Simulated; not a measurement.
# How the valence spectrum of MgI₂ changes with photon energy

MgI₂ in the trigonal space group P3̄m1, with a = 4.140 Å and c = 6.880 Å. Computed with PBEsol (a plane-wave cutoff of 420 eV and 6 × 6 × 4 k-points); the density of states was taken on 12 × 12 × 8 k-points. Each shell's density of states is weighted with its atomic cross section and its angular factor (linearly polarised light, analyser at 30°) and broadened (Gaussian of 0.35 eV, Lorentzian of 0.05 eV growing by 0.08 eV per eV of depth).

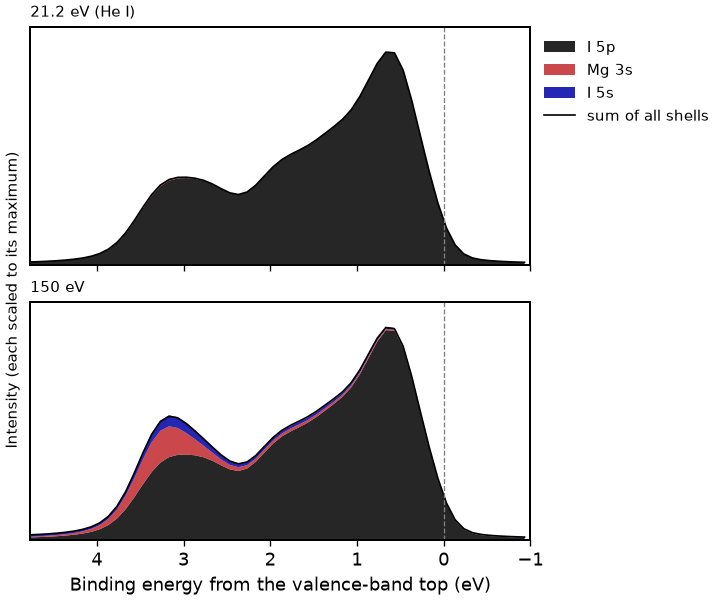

At 21.2 eV the plotted intensity is I 5p alone. At 150 eV the plotted intensity is mainly I 5p (88 %). The share of Mg 3s grows the most on going to the higher photon energy. Between 21.2 and 150 eV the cross section per electron falls by a factor of 120 for I 5p and of 7.9 for Mg 3s. Another strong line lies outside the plot: I 5s at 11.4 eV (with 150 eV photons).

The levels are Kohn–Sham ones, so measured peaks can lie elsewhere, and satellites and background are missing. Spin–orbit coupling is left out; with I it would split and shift some states.

Run time: 27 s on 2 threads of AMD EPYC 7R43 (Zen 3), shared host (SCF, bands and DOS, PBEsol, MgI2, 3 atoms, k-mesh 6×6×4, cutoff 420 eV, dense mesh 12×12×8).
